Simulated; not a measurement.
**CaZn: single-point calculation**

- system: CaZn (Pm-3m, 2 atoms in the cell)
- method: DFT PBEsol, scalar-relativistic, plane waves, PAW, no spin polarisation

The structure derives from a Materials Project entry. It belongs to a series of runs on one base structure; here: a random strain and shift of atoms, as far as a chosen symmetry allows.

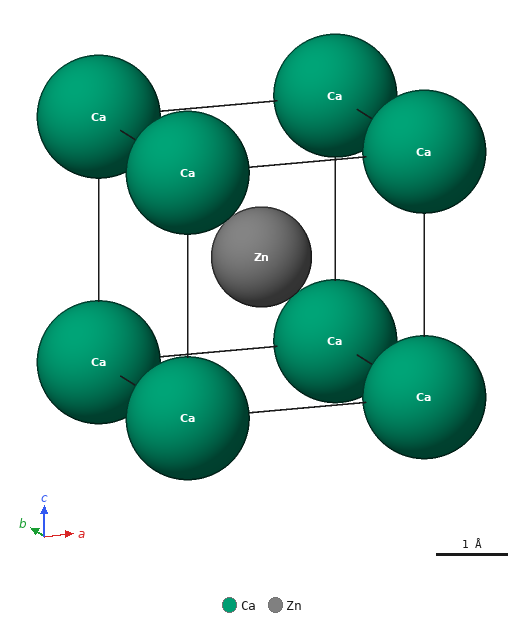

Figure 1. The structure as given in the input (spheres-only view of the cell of the calculation, seen slightly off an axis).

**Results in brief**

- outcome: converged
- space group (tolerance 0.01 Å): Pm-3m (221)
- electrons treated: 22
- free energy: −5075.0511 eV
- Fermi energy: 8.165 eV
- gap on the k-point mesh: none (metallic)
- pressure: 1.33 GPa
- largest force (length of the vector): under 0.001 eV/Å
- hardware: 1 thread of an x86-64 CPU, shared host
- wall time: 1.2 s
- peak memory: 0.37 GiB

**The input**
```yaml
crystal:
  lattice:
    - [3.5723897434, 0.0, 0.0]
    - [0.0, 3.5723897434, 0.0]
    - [0.0, 0.0, 3.5723897434]
  atoms:
    - { symbol: Ca, position: [0.0, 0.0, 0.0] }
    - { symbol: Zn, position: [0.5, 0.5, 0.5] }
basis:
  ecutwfc: 420
kpoints:
  mp_grid: { grid: [12, 12, 12] }
hamiltonian:
  xc: pbesol
scf:
  occupations: { method: gaussian, width: 0.1 }
output:
  forces: true
  stress: true
  eigenvalues: true
```

Run as:
```bash
dft run input.yaml --threads 1 --pin off --max-ram 1331MiB --backend cpu --events-out ev --progress --plain --runs-dir out
```

**What the program printed**
```
Engine: dft, x86_64-unknown-linux-gnu
Pseudopotentials: kind: paw
Pseudopotential: Ca, paw, valence charge 10, recommended cutoff 420 eV (normal), Ca.paw
Pseudopotential: Zn, paw, valence charge 12, recommended cutoff 420 eV (normal), Zn.paw
Functional definition: PBEsol
  exchange = pbesol_x
  correlation = pbesol_c
Crystal: 2 atoms, lattice volume = 45.591 Å³
Basis set: ecut = 420 eV, 895 PW (Γ), exchange–correlation on 48×48×48 points (8 copies of the dense FFT grid, shifted against one another)
Bands: 15, of which v1, the nominal top of the filled ones, is band 11 counted from 1 (10 counted from 0)
Symmetry: 48 space group operations
Space group: Pm-3m (ITA 221), of the structure as read, at distance tolerance 3.6e-5 Å
k-points: 84 of 1728
Non-local potential: Ca, projectors of the file, l = 0: 3, l = 1: 2, l = 2: 2
Non-local potential: Zn, projectors of the file, l = 0: 2, l = 1: 2, l = 2: 3, l = 3: 1
PAW form: soft (Blöchl's): semilocal exchange-correlation on the pseudo side does not see the compensation charge
PAW frozen core: Ca, regenerated for the run's functional, and the local potential with it (the file was generated under x = pbe(κ = 0.804, μ = 0.2195149727645171), c = pbe(β = 0.06672455060314922))
PAW frozen core: Zn, regenerated for the run's functional, and the local potential with it (the file was generated under x = pbe(κ = 0.804, μ = 0.2195149727645171), c = pbe(β = 0.06672455060314922))
PAW one-centre angular grid: Ca, 110 points (default); XC on 64 Gauss nodes
PAW one-centre angular grid: Zn, 590 points (default); XC on 64 Gauss nodes
Initial density: superposition of atomic densities (neutral atoms: chi_scale 0, normalization atom), corrected by the library's trained network
Initial wavefunctions: pseudopotential atomic-orbital guess
Functional: x = pbesol(κ = 0.804, μ = 0.12345679012345678), c = pbesol(β = 0.046)
SCF iter   1: F=—  HF=-5075.053020 eV  |F-HF|=—  |Δ(HF+E_count)|=         —  Δρ=3.85e-3  dr2=4.98e-3  ethr=1.77e-3  ⟨swp⟩=7.0  Hψ=7398  notcnv=0
preconditioner: auto → none  [metal: Δε(μ)=0.026 eV  Ē_g=13.133 eV  σ=0.100 eV  W_gap=0.15  n_scr=6 (ndim 8)  ℏωp=24.6 eV  f_vac=0.000  D(μ)=1.30/eV (n_scr^D=6)  sad-step TF]
SCF iter   2: F=—  HF=-5075.051601 eV  |F-HF|=—  |Δ(HF+E_count)|=   1.42e-3  Δρ=1.20e-3  dr2=5.84e-4  ethr=2.26e-5  ⟨swp⟩=2.1  Hψ=2500  notcnv=0
SCF iter   3: F=—  HF=-5075.051192 eV  |F-HF|=—  |Δ(HF+E_count)|=   4.09e-4  Δρ=6.40e-4  dr2=1.71e-4  ethr=2.65e-6  ⟨swp⟩=2.0  Hψ=2174  notcnv=0
SCF iter   4: F=—  HF=-5075.051143 eV  |F-HF|=—  |Δ(HF+E_count)|=   4.86e-5  Δρ=2.54e-4  dr2=1.13e-5  ethr=7.78e-7  ⟨swp⟩=2.0  Hψ=1839  notcnv=0
SCF iter   5: F=—  HF=-5075.051134 eV  |F-HF|=—  |Δ(HF+E_count)|=   9.38e-6  Δρ=1.03e-4  dr2=1.63e-6  ethr=5.16e-8  ⟨swp⟩=2.0  Hψ=1779  notcnv=0
SCF iter   6: F=-5075.051135 eV  HF=-5075.051135 eV  |F-HF|=1.42e-8  |Δ(HF+E_count)|=   1.42e-6  Δρ=1.21e-5  dr2=3.44e-8  ethr=4.55e-10  ⟨swp⟩=3.8  Hψ=4997  notcnv=0
SCF 1 converged in 6 iterations: F = -5075.051135 eV  dr2 = 3.44e-8
  greatest PAW one-centre occupation: 0.996 electrons in one spin orbital (limit 2), on the Ca atom at site 0 (counted from 0), in its partial waves of l = 0
```

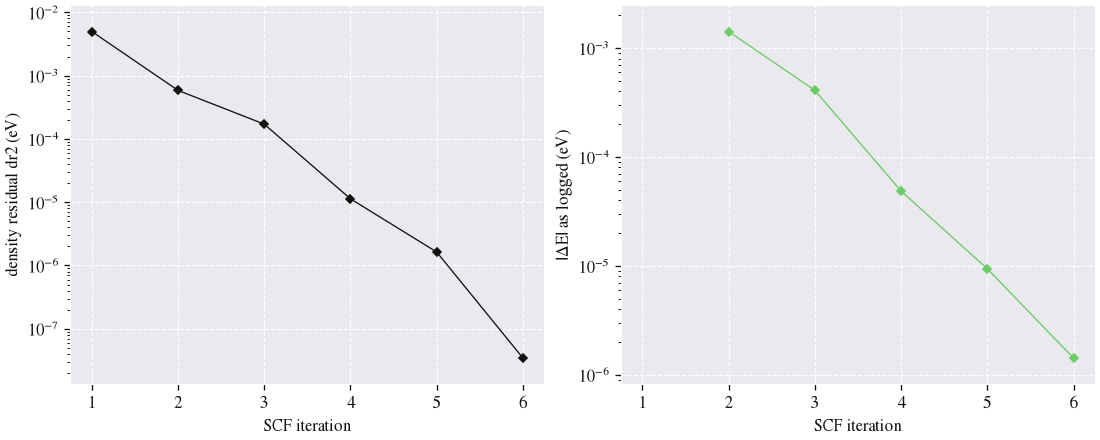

Figure 2. Convergence of the self-consistent field: density residual dr2 and size of the energy change against the SCF iteration. The residual falls at every step.

```
SCF converged after 6 iterations
Free energy (F): -5075.051135 eV
Harris-Foulkes:  -5075.051135 eV  (|F-HF|=1.42e-8)
Internal energy: -5075.044593 eV  (E = F + TS)
E sigma→0 (E₀):  -5075.047864 eV
Entropy (-TS):   -0.006542 eV (-3.271 meV/atom)
Fermi energy:    8.165429 eV
--- Per-component energies (eV) ---
  E_band       = -112.253677
  E_kinetic    = 409.768704
  E_local      = -2444.871669  (includes V_loc(G=0)·N_el)
  E_nonlocal   = 675.369397
  E_hartree    = 962.259273
  E_xc         = -271.979606
  E_vxc        = -223.305340  (∫ρ·V_xc dr)
  E_paw        = -2623.343601  (= ΣΔE_a)
  E_vpaw       = -453.724887  (= ΣTr[D̂ρ^β])
  E_aug_tail   = -0.000375  (compensation charges beyond the density's cutoff)
  E_ewald      = -1783.162866
  E_core_change = 0.916149  (= ΣΔE_core)
  E_smearing   = -0.006542  (= −TS)
  E_closure    = 0.000000  (closes the sum)
  Σ components = -5075.051135   (vs F -5075.051135, Δ=0.00e0)
--- Forces (eV/Å), atoms counted from 1 ---
  atom   1  Ca    -0.00000000     0.00000000     0.00000000
  atom   2  Zn     0.00000000    -0.00000000     0.00000000
  max |Σ_I F_I| component: 1.41e-29 eV/Å
--- Stress (GPa, compression-positive) ---
        1.327420      -0.000000       0.000000
       -0.000000       1.327420       0.000000
        0.000000       0.000000       1.327420
  P = ⅓ Tr σ = 1.3274 GPa (13.274 kbar)
--- Band table (eV; the first three rows and the last of 84) ---
  k-point 0: bands = ["-32.5127", "-13.5483", "-13.5483", "-13.5483", "1.0663", "1.0663", "1.2482", "1.2482", "1.2482", "1.4660", "9.6529", "9.6529", "12.9616", "12.9616", "12.9616"]
  k-point 1: bands = ["-32.5116", "-13.5632", "-13.5470", "-13.5470", "1.0691", "1.0769", "1.2454", "1.2454", "1.2492", "1.5580", "9.5134", "9.6828", "12.3825", "12.3825", "12.7145"]
  k-point 2: bands = ["-32.5085", "-13.6039", "-13.5436", "-13.5436", "1.0768", "1.1035", "1.2377", "1.2377", "1.2517", "1.8326", "8.9886", "9.7678", "11.8191", "11.8191", "12.4706"]
  k-point 83: bands = ["-32.4638", "-13.7027", "-13.7027", "-13.7027", "1.1327", "1.1327", "1.1327", "1.3613", "1.3613", "7.3721", "7.3721", "7.3721", "7.8612", "13.1436", "13.1436"]
```
